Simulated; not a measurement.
# Valence spectra of SnSe₂ from ultraviolet to X-rays

SnSe₂ (space group P3̄m1, No. 164); a = 3.811 Å and c = 6.136 Å. Computed with PBEsol (a plane-wave cutoff of 420 eV and 12 × 12 × 6 k-points); the density of states was taken on 12 × 12 × 8 k-points. Each shell's density of states is weighted with its atomic cross section and its angular factor (linearly polarised light, analyser at 0°) and broadened (Gaussian of 0.1 eV, Lorentzian of 0.2 eV growing by 0.03 eV per eV of depth).

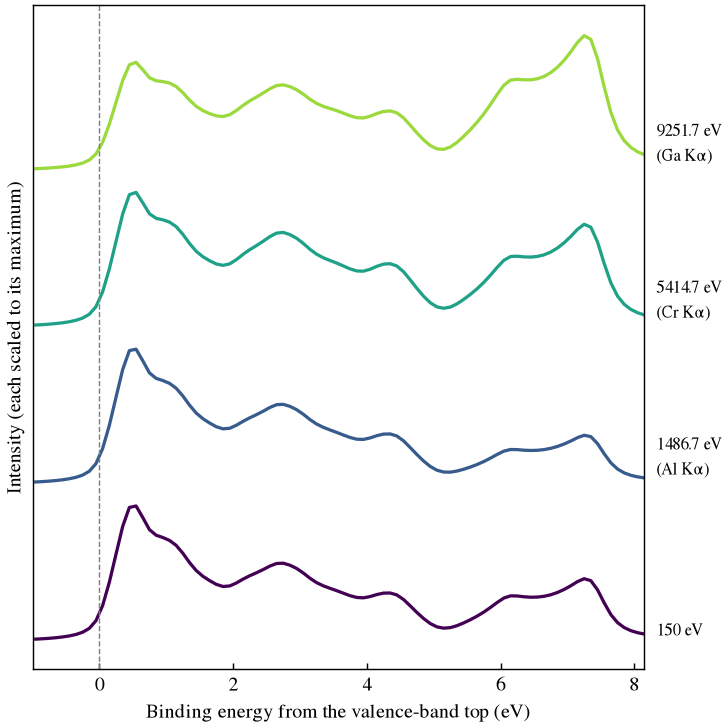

Shares of the plotted intensity:

| photon energy | Se 4p (%) | Sn 5s (%) | Se 4s (%) | Sn 5p (%) |
| --- | --- | --- | --- | --- |
| 150 eV | 72 | 11 | 13 | 4 |
| 1486.7 eV (Al Kα) | 73 | 8 | 8 | 7 |
| 5414.7 eV (Cr Kα) | 55 | 18 | 15 | 10 |
| 9251.7 eV (Ga Kα) | 43 | 27 | 20 | 10 |

The strongest peak in the plot lies at 0.5 eV for 150 eV photons and at 7.2 eV for 9251.7 eV photons. Sn 5s gives 11 % of the plotted intensity at 150 eV and 27 % at 9251.7 eV. Other strong lines lie outside the plot: Se 4s at 11.9 eV and Sn 4d at 21.1 eV (with 1486.7, 5414.7 and 9251.7 eV photons). Measured levels of such inner shells lie deeper. Spin–orbit coupling, left out here, splits the Sn 4d line.

Kohn–Sham levels stand in for ionisation energies here, which is an approximation. The run has no spin–orbit coupling, which matters for Se and Sn.

Cost of the run (SCF and DOS, PBEsol, SnSe2, 3 atoms, k-mesh 12×12×6, cutoff 420 eV, dense mesh 12×12×8): 23 s of wall time on 4 threads of Intel Xeon at 2.50GHz (Skylake/Cascade Lake), shared host.
